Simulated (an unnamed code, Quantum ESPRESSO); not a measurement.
## LaHg (Pm-3m): faulty phonon inputs

Aim: a sound run on LaHg (Pm-3m), then inputs with one fault each.

Method: DFT LDA, scalar-relativistic, plane waves, JTH PAW pseudopotentials, in Quantum ESPRESSO 7.5.

## 1. The starting structure

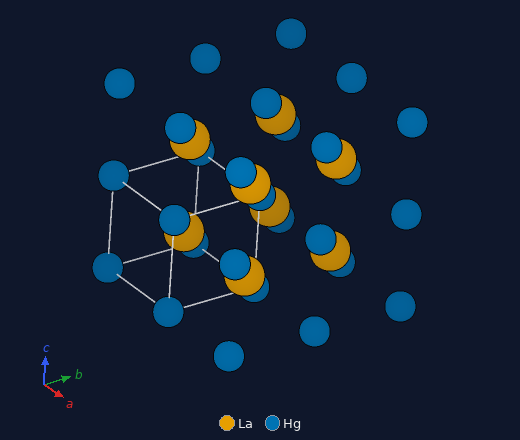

The cell as given, from a free direction (lanthanum orange, mercury blue). 2×2×2 cells are drawn. Some periodic images of atoms are drawn too.

## 2. Ground state

The response is built on this ground state, so it is converged far tighter than an energy would need. Occupations are smeared.

File scf.in:

```
 &control
    calculation='scf',
    prefix='x',
    outdir='./tmp',
    pseudo_dir='./pseudo',
    tprnfor=.true.,
    tstress=.true.,
 /
 &system
    ibrav=0,
    nat=2,
    ntyp=2,
    ecutwfc=40.0,
    ecutrho=200.0,
    occupations='smearing',
    smearing='mv',
    degauss=0.02,
 /
 &electrons
    conv_thr=1.0d-12,
    mixing_beta=0.7,
    electron_maxstep=100,
 /
ATOMIC_SPECIES
 La    138.9055  La.upf
 Hg    200.5920  Hg.upf
CELL_PARAMETERS angstrom
     3.801569880    0.000000000    0.000000000
     0.000000000    3.801569880    0.000000000
     0.000000000    0.000000000    3.801569880
ATOMIC_POSITIONS crystal
 La     0.500000000   0.500000000   0.500000000
 Hg     0.000000000   0.000000000   0.000000000
K_POINTS automatic
 8 8 8 0 0 0
```

Launch:

```bash
> OMP_NUM_THREADS=1 mpirun -n 4 pw.x -nk 4 -in scf.in > scf.out
```

The log of the run:

```text
[banners, grids, parts of the stress and lines that vanish by symmetry left out]
Program PWSCF v.7.5
     file La.upf: wavefunction(s)  5S 6S 5P 0P 5D 0D 4F 0F renormalized
     file Hg.upf: wavefunction(s)  6S 0S 6P 0P 5D 0D renormalized
[...]
kinetic-energy cutoff     =      40.0000  Ry
     charge density cutoff     =     200.0000  Ry
     scf convergence threshold =      1.0E-12
[...]
Exchange-correlation= SLA PW NOGX NOGC
                           (   1   4   0   0   0   0   0)
[...]
48 Sym. Ops., with inversion, found
[...]
number of k points=    35  Marzari-Vanderbilt smearing, width (Ry)=  0.0200
[...]
c_bands:  1 eigenvalues not converged
     c_bands:  1 eigenvalues not converged
     c_bands:  1 eigenvalues not converged
[...]
End of self-consistent calculation
[...]
the Fermi energy is    12.9451 ev
!    total energy              =   -1229.02371732 Ry
[...]
convergence has been achieved in  12 iterations
[...]
atom    1 type  1   force =     0.00000000    0.00000000    0.00000000
     atom    2 type  2   force =     0.00000000    0.00000000    0.00000000
     Total force =     0.000000     Total SCF correction =     0.000000
[...]
total   stress  (Ry/bohr**3)                   (kbar)     P=        0.02
[...]
XML data file, charge density, pseudopotentials, collected wavefunctions

   JOB DONE.
```

The job ended after 21 s (4 MPI ranks of Arm Neoverse N1, shared host; 82 s of CPU time).

Numbers from this step:

* volume per atom: 27.47 Å³
* pressure: 0.002 GPa
* gap on the k-mesh: 0 eV

The cell stands at 0.002 GPa, close enough for phonons.

## 3. Linear response at Γ

At q = 0 one unit cell holds all displacements; symmetry groups them into irreducible representations that are solved one by one. With smeared occupations no response to a homogeneous field can be asked.

File ph.in:

```
phonons
 &inputph
    prefix='x',
    outdir='./tmp',
    fildyn='g.dyn',
    tr2_ph=1.0d-18,
    alpha_mix(1)=0.4,
    nmix_ph=8,
 /
0.000000000 0.000000000 0.000000000
```

Launch:

```bash
> OMP_NUM_THREADS=1 mpirun -n 4 ph.x -nk 4 -in ph.in > ph.out
```

The log of the run:

```text
[banners, grids, parts of the stress and lines that vanish by symmetry left out]
[banner, memory and clock lines left out]
Program PHONON v.7.5

     ./tmp/x.save/

     file La.upf: wavefunction(s)  5S 6S 5P 0P 5D 0D 4F 0F renormalized
     file Hg.upf: wavefunction(s)  6S 0S 6P 0P 5D 0D renormalized

     IMPORTANT: XC functional enforced from input :
     Exchange-correlation= PW
                           (   1   4   0   0   0   0   0)
     Any further DFT definition will be discarded
     Please, verify this is what you really want

     G-vector sticks info

     Check: negative core charge=   -0.000009
     Reading collected, re-writing distributed wavefunctions in ./tmp/

     Number and degeneracy of irreps per q-point
       N         xq(1)         xq(2)         xq(3)   N irreps
       1   0.000000000   0.000000000   0.000000000       2
        3   3

     Calculation of q =    0.0000000   0.0000000   0.0000000

     phonons

     bravais-lattice index     =            0
     lattice parameter (alat)  =       7.1839  a.u.
     unit-cell volume          =     370.7537 (a.u.)^3
     number of atoms/cell      =            2
     number of atomic types    =            2
     kinetic-energy cut-off    =      40.0000  Ry
     charge density cut-off    =     200.0000  Ry
     convergence threshold     =      1.0E-18
     beta                      =       0.4000
     number of iterations used =            8
     Exchange-correlation= PW
                           (   1   4   0   0   0   0   0)

     celldm(1)=    7.18393  celldm(2)=    0.00000  celldm(3)=    0.00000
     celldm(4)=    0.00000  celldm(5)=    0.00000  celldm(6)=    0.00000

     crystal axes: (cart. coord. in units of alat)
               a(1) = (  1.0000  0.0000  0.0000 )
               a(2) = (  0.0000  1.0000  0.0000 )
               a(3) = (  0.0000  0.0000  1.0000 )

     reciprocal axes: (cart. coord. in units 2 pi/alat)
               b(1) = (  1.0000  0.0000  0.0000 )
               b(2) = (  0.0000  1.0000  0.0000 )
               b(3) = (  0.0000  0.0000  1.0000 )

     Atoms inside the unit cell:

     Cartesian axes

     site n.  atom      mass           positions (alat units)
        1  La    138.9055   tau(    1) = (    0.50000    0.50000    0.50000  )
        2  Hg    200.5920   tau(    2) = (    0.00000    0.00000    0.00000  )

     Computing dynamical matrix for
                    q = (   0.0000000   0.0000000   0.0000000 )

     49 Sym.Ops. (with q -> -q+G )

     G cutoff =  261.4532  (  17773 G-vectors)     FFT grid: ( 36, 36, 36)
     G cutoff =  209.1626  (  12797 G-vectors)  smooth grid: ( 30, 30, 30)

     number of k points=    35  Marzari-Vanderbilt smearing, width (Ry)=  0.0200
                       cart. coord. in units 2pi/alat
        k(    1) = (   0.0000000   0.0000000   0.0000000), wk =   0.0039062
        k(    2) = (   0.0000000   0.0000000   0.1250000), wk =   0.0234375
        k(    3) = (   0.0000000   0.0000000   0.2500000), wk =   0.0234375
        [... further k-points left out ...]

     PseudoPot. # 1 for La read from file:
     ./pseudo/La.upf
     Pseudo is Projector augmented-wave + core cor, Zval = 11.0
     Shape of augmentation charge: SINC**2
     Using radial grid of 1101 points,  8 beta functions with:
                l(1) =   0
                l(2) =   0
                l(3) =   1
                l(4) =   1
                l(5) =   2
                l(6) =   2
                l(7) =   3
                l(8) =   3
     Q(r) pseudized with 0 coefficients

     PseudoPot. # 2 for Hg read from file:
     ./pseudo/Hg.upf
     Pseudo is Projector augmented-wave + core cor, Zval = 12.0
     Shape of augmentation charge: SINC**2
     Using radial grid of 1128 points,  6 beta functions with:
                l(1) =   0
                l(2) =   0
                l(3) =   1
                l(4) =   1
                l(5) =   2
                l(6) =   2
     Q(r) pseudized with 0 coefficients

     Mode symmetry, O_h (m-3m)  point group:

     Atomic displacements:
     There are    2 irreducible representations

     Representation     1      3 modes -  To be done

     Representation     2      3 modes -  To be done

     Alpha used in Ewald sum =   1.9000

     Representation #   1 modes #   1   2   3

     Self-consistent Calculation
      thresh= 1.000E-02 alpha_mix =  0.400 |ddv_scf|^2 =  2.330E-06
      thresh= 1.527E-04 alpha_mix =  0.400 |ddv_scf|^2 =  4.852E-08
      thresh= 2.203E-05 alpha_mix =  0.400 |ddv_scf|^2 =  2.975E-09
      thresh= 5.454E-06 alpha_mix =  0.400 |ddv_scf|^2 =  9.885E-11
      thresh= 9.942E-07 alpha_mix =  0.400 |ddv_scf|^2 =  7.041E-13
      thresh= 8.391E-08 alpha_mix =  0.400 |ddv_scf|^2 =  1.224E-13
      thresh= 3.498E-08 alpha_mix =  0.400 |ddv_scf|^2 =  2.045E-15
      thresh= 4.522E-09 alpha_mix =  0.400 |ddv_scf|^2 =  2.252E-18
      thresh= 1.501E-10 alpha_mix =  0.400 |ddv_scf|^2 =  6.041E-19

     End of self-consistent calculation

     Convergence has been achieved

     Representation #   2 modes #   4   5   6

     Self-consistent Calculation
      thresh= 1.000E-02 alpha_mix =  0.400 |ddv_scf|^2 =  9.040E-07
      thresh= 9.508E-05 alpha_mix =  0.400 |ddv_scf|^2 =  1.209E-08
      thresh= 1.099E-05 alpha_mix =  0.400 |ddv_scf|^2 =  1.462E-09
      thresh= 3.823E-06 alpha_mix =  0.400 |ddv_scf|^2 =  5.880E-11
      thresh= 7.668E-07 alpha_mix =  0.400 |ddv_scf|^2 =  1.302E-12
      thresh= 1.141E-07 alpha_mix =  0.400 |ddv_scf|^2 =  5.003E-14
      thresh= 2.237E-08 alpha_mix =  0.400 |ddv_scf|^2 =  2.857E-15
      thresh= 5.345E-09 alpha_mix =  0.400 |ddv_scf|^2 =  7.452E-18
      thresh= 2.730E-10 alpha_mix =  0.400 |ddv_scf|^2 =  1.436E-18
      thresh= 1.199E-10 alpha_mix =  0.400 |ddv_scf|^2 =  1.270E-20

     End of self-consistent calculation

     Convergence has been achieved

     Number of q in the star =    1
     List of q in the star:
          1   0.000000000   0.000000000   0.000000000

     Diagonalizing the dynamical matrix

     q = (    0.000000000   0.000000000   0.000000000 )

 **************************************************************************
     freq (    1) =      -0.018196 [THz] =      -0.606969 [cm-1]
     freq (    2) =      -0.018196 [THz] =      -0.606969 [cm-1]
     freq (    3) =      -0.018196 [THz] =      -0.606969 [cm-1]
     freq (    4) =       2.534042 [THz] =      84.526537 [cm-1]
     freq (    5) =       2.534042 [THz] =      84.526537 [cm-1]
     freq (    6) =       2.534042 [THz] =      84.526537 [cm-1]
 **************************************************************************

     Mode symmetry, O_h (m-3m)  point group:

     freq (   1-   3) =         -0.6  [cm-1]   --> T_1u G_15  G_4- I
     freq (   4-   6) =         84.5  [cm-1]   --> T_1u G_15  G_4- I
```

Elapsed: 3.6 min, on 4 MPI ranks.

Read from the output:

* largest acoustic frequency at the zone centre before the sum rule: -0.61 cm⁻¹
* highest optical zone-centre mode (no LO-TO term): 84.53 cm⁻¹
* lowest optical zone-centre mode: 84.53 cm⁻¹

Optical modes; normalised displacements of the dynamical-matrix file. Modes at Γ, with each element's share of the kinetic energy:

```
mode  frequency (cm⁻¹)  symmetry  La %  Hg %
   1              84.5       T1u    59    41
   2              84.5       T1u    59    41
   3              84.5       T1u    59    41
```

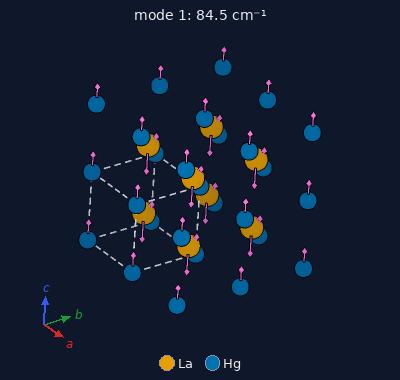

Displacement patterns of mode 1 at Γ; arrows are exaggerated. 2×2×2 cells are drawn. Some periodic images of atoms are drawn too.

The acoustic modes at Γ come out as far as 0.6 cm⁻¹ from zero, where they should vanish, a small numerical error.

## 4. Linear response at Γ: a field response of a metal

A fault is put into the input on purpose.

It starts from a fresh copy of the ground state of step 2.

Edit ph.in of step 3 so:

```diff
@@ -4,4 +4,5 @@
     outdir='./tmp',
-    fildyn='g.dyn',
+    fildyn='b.dyn',
     tr2_ph=1.0d-18,
+    epsil=.true.,
     alpha_mix(1)=0.4,
```

The log of the run:

```text
[banner, memory and clock lines left out]
Program PHONON v.7.5

     ./tmp/x.save/

     file La.upf: wavefunction(s)  5S 6S 5P 0P 5D 0D 4F 0F renormalized
     file Hg.upf: wavefunction(s)  6S 0S 6P 0P 5D 0D renormalized

     IMPORTANT: XC functional enforced from input :
     Exchange-correlation= PW
                           (   1   4   0   0   0   0   0)
     Any further DFT definition will be discarded
     Please, verify this is what you really want

     G-vector sticks info

     Check: negative core charge=   -0.000009
     Reading collected, re-writing distributed wavefunctions in ./tmp/
[abort message of the MPI launcher left out]

 %%%%%%%%%%%%%%%%%%%%%%%%%%%%%%%%%%%%%%%%%%%%%%%%%%%%%%%%%%%%%%%%%%%%%%%%%%%%%%
     Error in routine phq_readin (1):
     no elec. field with metals
 %%%%%%%%%%%%%%%%%%%%%%%%%%%%%%%%%%%%%%%%%%%%%%%%%%%%%%%%%%%%%%%%%%%%%%%%%%%%%%

     stopping ...
[abort message of the MPI launcher left out]

```

It took 2.2 s on 4 MPI ranks.

The program refused the input: “Error in routine phq_readin (1): no elec. field with metals”.

The fault: a field response of a metal.

A metal screens a static field, so ε∞ and Born charges aren't defined; the key has to go.

## 5. Summary of results

* A field response of a metal (ph.x): refused: Error in routine phq_readin (1): no elec. field with metals

An error message ends the chain for a field response of a metal.

[Host names and launcher messages were left out of these logs when they were recorded.]

[Logs are printed without paths, hosts, clocks, repeated set-up lines and the standing remarks that a program may print on its own settings, such as how far it seeks lower states.]

[Hosts, paths, dates, database ids (printed as entryN), source tags and the programs' standing remarks are cut or masked in the printed files.]
